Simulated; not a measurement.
# C2H9NO2Zr: single points with varied inputs

How do the results and run time of C2H9NO2Zr respond when the settings are drawn wide?

The runs use an electronic-structure code, Gaussian basis; the settings change from run to run.

### 1 The relaxed structure

The structure was relaxed beforehand with PBE0-D4 in a triple-zeta def2 set. Zr takes a core potential in def2 sets; no spin-orbit term is included.

15 atoms, charge 0, spin multiplicity 1.

Atoms are counted from 1 here; the program's logs count them from 0.

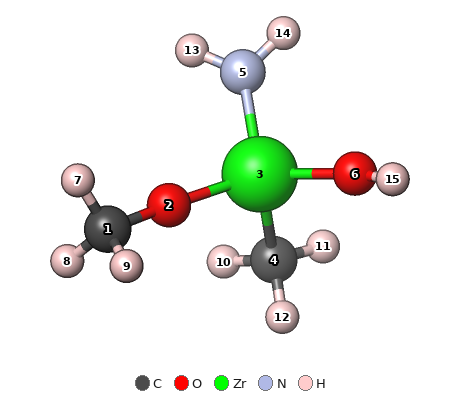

The structure; carbon dark grey, oxygen red, zirconium green, nitrogen light blue, hydrogen pink; atoms are numbered from 1 in the order of the file.

Geometry (Å):

```tsv
atom	x (Å)	y (Å)	z (Å)
C1	-0.5202	-1.0118	2.4746
O2	-0.3499	-0.4025	1.2392
Zr3	-0.0549	0.5941	-0.3721
C4	1.6071	-0.5014	-1.4050
N5	-1.6797	0.4350	-1.5953
O6	0.5171	2.4345	-0.2516
H7	-1.5668	-0.9528	2.7933
H8	-0.2368	-2.0685	2.4225
H9	0.0985	-0.5285	3.2387
H10	1.3489	-1.5516	-1.5808
H11	1.8413	-0.0533	-2.3771
H12	2.5238	-0.4826	-0.8029
H13	-2.3604	-0.3122	-1.5844
H14	-1.9697	1.1211	-2.2789
H15	0.8016	3.2806	0.0799
```

### 2 wB97X/def2-SVPD

This run has multiplicity 3, a point charge of 0.50 e beside it, high accuracy.

Contents of in.yaml:

```yaml
crystal:
  periodic: [false, false, false]
  atoms:
    - {symbol: C, position_ang: [-0.520233, -1.011845, 2.474571]}
    - {symbol: O, position_ang: [-0.349914, -0.402468, 1.239178]}
    - {symbol: Zr, position_ang: [-0.054878, 0.594098, -0.372069]}
    - {symbol: C, position_ang: [1.607133, -0.501366, -1.405022]}
    - {symbol: N, position_ang: [-1.679676, 0.434979, -1.595293]}
    - {symbol: O, position_ang: [0.517103, 2.434527, -0.251618]}
    - {symbol: H, position_ang: [-1.566767, -0.952843, 2.793306]}
    - {symbol: H, position_ang: [-0.236770, -2.068479, 2.422476]}
    - {symbol: H, position_ang: [0.098520, -0.528529, 3.238676]}
    - {symbol: H, position_ang: [1.348854, -1.551604, -1.580760]}
    - {symbol: H, position_ang: [1.841251, -0.053313, -2.377100]}
    - {symbol: H, position_ang: [2.523805, -0.482617, -0.802915]}
    - {symbol: H, position_ang: [-2.360375, -0.312161, -1.584446]}
    - {symbol: H, position_ang: [-1.969664, 1.121052, -2.278866]}
    - {symbol: H, position_ang: [0.801611, 3.280577, 0.079884]}
basis:
  gaussian: {orbitals: def2-SVPD, point_charges: [{charge: 0.50, position_ang: [7.235, 0.758, 0.134]}]}
magnetization: {spin_polarized: true, initial_magnetization: 2}
hamiltonian: {xc: {name: wB97X}}
accuracy: high
```

Started as:

```console
> dft run in.yaml --threads 2 --pin off --events-out ev --progress --plain --max-ram 20480MiB --backend cpu
```

Log:

```text
Functional definition: wB97X
  name "wB97X"
  cite "Chai & Head-Gordon, J. Chem. Phys. 128, 084106 (2008) doi:10.1063/1.2834918"
  cite "Becke, J. Chem. Phys. 107, 8554 (1997) doi:10.1063/1.475007"
  parameter omega = 0.3/bohr
  parameter cx = 0.157706
  parameter cx1 = 0.726479
  parameter cx2 = 1.04760
  parameter cx3 = -5.70635
  parameter cx4 = 13.2794
  parameter css1 = -4.33879
  parameter css2 = 18.2308
  parameter css3 = -31.7430
  parameter css4 = 17.2901
  parameter cos1 = 2.37031
  parameter cos2 = -11.3995
  parameter cos3 = 6.58405
  parameter cos4 = -3.78132
  # The coefficients of nought are those of the uniform gas.
  exchange = spin_sum(e_x_unif_sr(omega)*poly(b97_u_x, 1 - cx, cx1, cx2, cx3, cx4)) + cx*exact_x_sr(omega)
      + exact_x_lr(omega)
  correlation = spin_sum(e_c_pw_same_spin*poly(b97_u_same, 1, css1, css2, css3, css4))
      + integral(e_c_pw_opposite_spin*poly(b97_u_opposite, 1, cos1, cos2, cos3, cos4))
4329 factors; integrals over basis functions are off by at most 3.4e-9 eV
784 factors; integrals over basis functions are off by at most 1.7e-9 eV
mean field evaluation 1: about -9061.7294 eV, gradient 5.9e1 eV
mean field evaluation 2: about -9045.7936 eV, gradient 9.0e1 eV
mean field evaluation 4: about -9075.6495 eV, gradient 2.9e0 eV
mean field evaluation 8: about -9075.9989 eV, gradient 1.0e0 eV
mean field evaluation 16: about -9076.7962 eV, gradient 3.4e-1 eV
mean field evaluation 32: about -9076.8192 eV, gradient 2.6e-8 eV
mean field -9076.81918450 eV, -333.5669525412 hartree, gradient 4.0e-8 eV, S^2 2.004914; 6 other end points of the search recorded, 0 dependent functions left out
reference -9076.81917853 eV, -333.5669523218 hartree; 29, 27 occupied and 183, 185 virtual orbitals, 4329 factors
Total energy: -9076.81917853 eV, -333.5669523218 hartree
```

It took 6 min on 2 threads, shared host; peak memory 3.3 GiB.

⟨S²⟩ 2.005.

### 3 HSE06/x2c-TZVPPall

Options: D3(BJ) dispersion.

Edit in.yaml of step 2 so:

```diff
@@ -19,5 +19,4 @@
 basis:
-  gaussian: {orbitals: def2-SVPD, point_charges: [{charge: 0.50, position_ang: [7.235, 0.758, 0.134]}]}
-magnetization: {spin_polarized: true, initial_magnetization: 2}
-hamiltonian: {xc: {name: wB97X}}
-accuracy: high
+  gaussian: {orbitals: x2c-TZVPPall}
+hamiltonian: {xc: {name: HSE06}, dispersion: d3bj}
+output: {forces: true}
```

Started as:

```console
> dft run in.yaml --threads 2 --pin off --events-out ev --progress --plain --max-ram 20480MiB --backend cuda --devices 0, --max-vram 18GiB
```

Log (excerpt; [...] marks lines left out):

```text
Functional definition: HSE06
  name "HSE06"
  cite "Heyd, Scuseria & Ernzerhof, J. Chem. Phys. 118, 8207 (2003) doi:10.1063/1.1564060"
  cite "Krukau, Vydrov, Izmaylov & Scuseria, J. Chem. Phys. 125, 224106 (2006) doi:10.1063/1.2404663"
  cite "Heyd & Scuseria, J. Chem. Phys. 120, 7274 (2004) doi:10.1063/1.1668634"
  cite "Ernzerhof & Perdew, J. Chem. Phys. 109, 3313 (1998) doi:10.1063/1.476928"
  cite "Perdew, Burke & Ernzerhof, Phys. Rev. Lett. 77, 3865 (1996) doi:10.1103/PhysRevLett.77.3865"
  parent pbe
[...]
  # The whole range is PBE's own exchange, as in plane waves. The composition of these papers is wPBEh.
[...]
1971 factors; their error is unknown
153 factors; integrals over basis functions are off by at most 4.7e-7 eV
[...]
Atom 5 at     0.517103     2.434527    -0.251618 Å, force     0.001144    -0.001405    -0.003980 eV/Å
Atom 6 at    -1.566767    -0.952843     2.793306 Å, force     0.025344    -0.003317    -0.006405 eV/Å
Atom 7 at    -0.236770    -2.068479     2.422476 Å, force    -0.006734     0.023920     0.002203 eV/Å
Atom 8 at     0.098520    -0.528529     3.238676 Å, force    -0.015387    -0.011808    -0.016586 eV/Å
Atom 9 at     1.348854    -1.551604    -1.580760 Å, force     0.003638     0.021107     0.004168 eV/Å
Atom 10 at     1.841251    -0.053313    -2.377100 Å, force    -0.005907    -0.007864     0.018710 eV/Å
Atom 11 at     2.523805    -0.482617    -0.802915 Å, force    -0.019899     0.001769    -0.010477 eV/Å
Atom 12 at    -2.360375    -0.312161    -1.584446 Å, force     0.003944     0.017173    -0.007919 eV/Å
Atom 13 at    -1.969664     1.121052    -2.278866 Å, force    -0.004909    -0.016472     0.008087 eV/Å
Atom 14 at     0.801611     3.280577     0.079884 Å, force    -0.022639    -0.067683    -0.009220 eV/Å
Dipole moment:    -0.233264     0.161891     0.319428 e Å
```

Run time: 3.2 s. Hardware: 1 × H100 (card shared with other runs) with 2 threads, shared host; peak host memory 1 GiB.

Largest force 0.081 eV/Å, dipole 2.05 D.

### 4 B97/ANO-RCC-VTZP

Set apart from the defaults: unrestricted orbitals, a point charge of 0.50 e beside it.

Edit in.yaml of step 3 so:

```diff
@@ -19,4 +19,4 @@
 basis:
-  gaussian: {orbitals: x2c-TZVPPall}
-hamiltonian: {xc: {name: HSE06}, dispersion: d3bj}
-output: {forces: true}
+  gaussian: {orbitals: ANO-RCC-VTZP, point_charges: [{charge: 0.50, position_ang: [5.994, 0.198, 0.942]}]}
+magnetization: {spin_polarized: true, initial_magnetization: 0}
+hamiltonian: {xc: {name: B97}}
```

The command is unchanged.

Log (excerpt; [...] marks lines left out):

```text
Functional definition: B97
  name "B97"
  cite "Becke, J. Chem. Phys. 107, 8554 (1997) doi:10.1063/1.475007"
[...]
      + integral(e_c_pw_opposite_spin*poly(b97_u_opposite, cos0, cos1, cos2))
2308 factors; their error is unknown
[...]
mean field -105727.53350703 eV, -3885.4151916872 hartree, gradient 4.8e-5 eV, S^2 0.000000; 0 other end points of the search recorded, 0 dependent functions left out
reference -105727.53356922 eV, -3885.4151939727 hartree; 42, 42 occupied and 302, 302 virtual orbitals, 2308 factors
Total energy: -105727.53356922 eV, -3885.4151939727 hartree
Relativity: scalar
```

Run time: 6.5 s. Hardware: 1 × H100 (card shared with other runs) with 2 threads, shared host; peak host memory 1.3 GiB.

⟨S²⟩ 0.000.

### 5 PBEsol/def2-SVP

Options: unrestricted orbitals, density fitting with def2-universal-jkfit, D3(BJ) dispersion, the search for lower states set to off.

Edit in.yaml of step 4 so:

```diff
@@ -19,4 +19,5 @@
 basis:
-  gaussian: {orbitals: ANO-RCC-VTZP, point_charges: [{charge: 0.50, position_ang: [5.994, 0.198, 0.942]}]}
+  gaussian: {orbitals: def2-SVP, fitting: {mean_field: def2-universal-jkfit}}
 magnetization: {spin_polarized: true, initial_magnetization: 0}
-hamiltonian: {xc: {name: B97}}
+hamiltonian: {xc: {name: PBEsol}, dispersion: d3bj}
+scf: {lower_state_search: off}
```

Started as:

```console
> dft run in.yaml --threads 2 --pin off --events-out ev --progress --plain --max-ram 20480MiB --backend cpu
```

Log (excerpt; [...] marks lines left out):

```text
Functional definition: PBEsol
  name "PBEsol"
  cite "Perdew et al., Phys. Rev. Lett. 100, 136406 (2008) doi:10.1103/PhysRevLett.100.136406"
  cite "Perdew, Burke & Ernzerhof, Phys. Rev. Lett. 77, 3865 (1996) doi:10.1103/PhysRevLett.77.3865"
  parent pbesol
[...]
798 factors; integrals over basis functions are off by at most 2.5e-1 eV
[...]
mean field -9043.38439957 eV, -332.3382468580 hartree, gradient 4.7e-6 eV, S^2 0.000000; 0 other end points of the search recorded, 0 dependent functions left out
reference -9043.38449906 eV, -332.3382505141 hartree; 28, 28 occupied and 118, 118 virtual orbitals, 798 factors
Total energy: -9043.51602186 eV, -332.3430838881 hartree
Checks for a lower state left out: stability, starts, cluster_reference, orbital_swaps, neighbouring_geometries, increment
```

Wall time 1.8 s (2 threads, shared host).

⟨S²⟩ 0.000.

### 6 PBE0-DH/def2-SVPD

Options: atoms shaken by 0.03 Å, finite nuclei, a point charge of 2.00 e beside it.

Contents of in.yaml:

```yaml
crystal:
  periodic: [false, false, false]
  atoms:
    - {symbol: C, position_ang: [-0.523542, -1.018429, 2.466671]}
    - {symbol: O, position_ang: [-0.373955, -0.377605, 1.216234]}
    - {symbol: Zr, position_ang: [-0.055661, 0.612605, -0.381711]}
    - {symbol: C, position_ang: [1.667140, -0.542018, -1.411147]}
    - {symbol: N, position_ang: [-1.693619, 0.443675, -1.571685]}
    - {symbol: O, position_ang: [0.519350, 2.475949, -0.290116]}
    - {symbol: H, position_ang: [-1.585633, -0.948071, 2.836451]}
    - {symbol: H, position_ang: [-0.230760, -2.089847, 2.442710]}
    - {symbol: H, position_ang: [0.089673, -0.535934, 3.235427]}
    - {symbol: H, position_ang: [1.353573, -1.475161, -1.618403]}
    - {symbol: H, position_ang: [1.909006, -0.052687, -2.354680]}
    - {symbol: H, position_ang: [2.565923, -0.456094, -0.775442]}
    - {symbol: H, position_ang: [-2.344503, -0.361910, -1.591658]}
    - {symbol: H, position_ang: [-1.984419, 1.125987, -2.249572]}
    - {symbol: H, position_ang: [0.799499, 3.274333, 0.092267]}
basis:
  gaussian: {orbitals: def2-SVPD, nuclear_model: gaussian, point_charges: [{charge: 2.00, position_ang: [5.568, 0.941, -0.776]}]}
hamiltonian: {xc: {name: PBE0-DH}}
```

Same command.

Log (excerpt; [...] marks lines left out):

```text
Functional definition: PBE0-DH
  name "PBE0-DH"
  cite "Brémond & Adamo, J. Chem. Phys. 135, 024106 (2011) doi:10.1063/1.3604569"
  cite "Perdew, Burke & Ernzerhof, Phys. Rev. Lett. 77, 3865 (1996) doi:10.1103/PhysRevLett.77.3865"
[...]
2070 factors; integrals over basis functions are off by at most 1.2e-3 eV
[...]
mean field -9069.34055760 eV, -333.2921180720 hartree, gradient 4.2e-6 eV, S^2 0.000000; 1 other end points of the search recorded, 0 dependent functions left out
5 core orbitals not correlated: weight in the atoms' cores, before any rotation towards them, 1.000 or more for the frozen orbitals, at most 0.000 for the correlated occupied ones
reference -9069.34059769 eV, -333.2921195452 hartree; 23, 23 occupied and 184, 184 virtual orbitals, 2070 factors
second order -39.78071531 eV of doubles, -0.00000000 eV of singles
Total energy: -9074.31318710 eV, -333.4748588356 hartree
```

Wall time 13 s (2 threads, shared host); peak memory 0.76 GiB.

(Continued in part 2 of 2.)

Hardware used for the timed runs behind this: 2 threads (processor not recorded), plus one NVIDIA H100 GPU for 2 of the runs. Some GPUs were shared with other jobs. The program was a development build.
